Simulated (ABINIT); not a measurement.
Related calculations, starting from WS2 (Tungstenite).

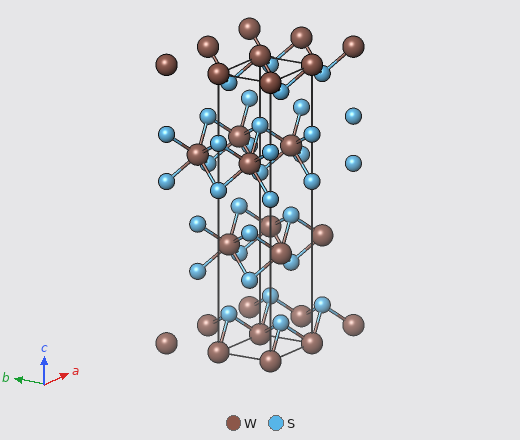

The structure (tungsten brown, sulfur blue). Bonds to atoms that aren't drawn are left out. 2×2×1 conventional cells are drawn. Some periodic images of atoms are drawn too.

```
W S
1.0
     1.57900    0.91164    6.16333
    -1.57900    0.91164    6.16333
     0.00000   -1.82327    6.16333
W S
1 2
Direct
  0.00000 0.00000 0.00000
  0.24970 0.24970 0.24970
  0.41900 0.41900 0.41900
```

The cell and positions come from the Crystallography Open Database and are kept as given unless a step says otherwise. Spin-orbit coupling is left out unless a run names it.

One G0W0 run on LDA (4×4×4 mesh, 196 bands, screening to 179.6 eV, Godby-Needs plasmon pole) corrected all points of the mesh. The rows give the highest filled level at some of them and its correction, each set counted from its own valence top. Program: ABINIT 10.8.3.

```tsv
k point	LDA level (eV)	correction (eV)
(0.500, 0.000, 0.000)	-1.722	-0.206
(-0.250, 0.250, 0.250)	-1.61	-0.232
(-0.250, 0.500, 0.250)	-1.32	-0.025
Γ	-1.244	-0.076
(0.250, 0.250, 0.250)	-0.3274	-0.074
(0.500, 0.500, 0.500)	0	0.000
```

Question: Fit the values against the LDA level by a straight line and predict the withheld point, (0.500, 0.500, 0.250) (LDA level = -1.504). How good is the prediction?

Least squares: the means are x = -1.037 and y = -0.102 eV; Σ(x − x̄)(y − ȳ) = 0.2444 and Σ(x − x̄)² = 2.5, so the slope is 0.09777.

correction: -0.001 +0.0978 x eV, with an r.m.s. residual of 0.060 eV. It predicts -0.148 eV; the run gave -0.046 eV, a miss of +0.102 eV, 44 % of the range of the series. The form is too simple for this series.

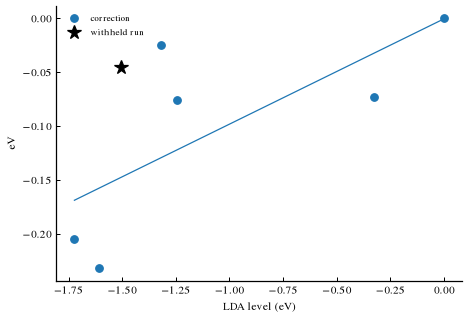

The fit and the withheld run.

A rigid shift has slope zero. Here the highest filled band is stretched by 9.8 %, and over these points the correction spans 0.23 eV. The scatter about the line shows that the correction follows the character of each state, not its energy alone.

Limits: not at the basis limit; no spin-orbit coupling.

Wall times in the study that this comes from, which may hold more runs than are used here (ABINIT, LDA, WS2, 3 atoms, cutoff 29 Ha), all on 8 MPI ranks of Arm Neoverse V2, shared host:

| run | k-mesh | bands | screening cutoff | frequencies | wall time |
| --- | --- | --- | --- | --- | --- |
| SCF | 8×8×8 | – | – | – | 36 s |
| states at fixed density | 4×4×4 | 204 | – | – | 36 s |
| screening | 4×4×4 | 196 | 6.6 Ha | plasmon pole | 3.2 min |
| G0W0 self-energy | 4×4×4 | 196 | 6.6 Ha | plasmon pole | 8.2 min |

Each time is that of one step. Some steps read the files of earlier runs, which need not all be listed here.

[Paths, hosts, dates, memory and timing lines, banners, echoed tables and standing remarks are left out of the program output.]

[Logs are printed without paths, hosts, clocks, repeated set-up lines and the standing remarks that a program may print on its own settings, such as how far it seeks lower states.]

[Runs of the session that timed out or met a known fault of the program may be left out.]

[Hosts, paths, dates, database ids (printed as entryN), source tags and the programs' standing remarks are cut or masked in the printed files.]

[G0W0 gaps are taken among the corrected bands and points alone; a level outside them can change the order at an edge.]

[Where the unnamed code stands beside ABINIT at settings called matched, ABINIT's density can come from a denser mesh and the files from another edition; pairs whose starting gaps differed by over 0.03 eV were left out, so agreement reads better than it is.]
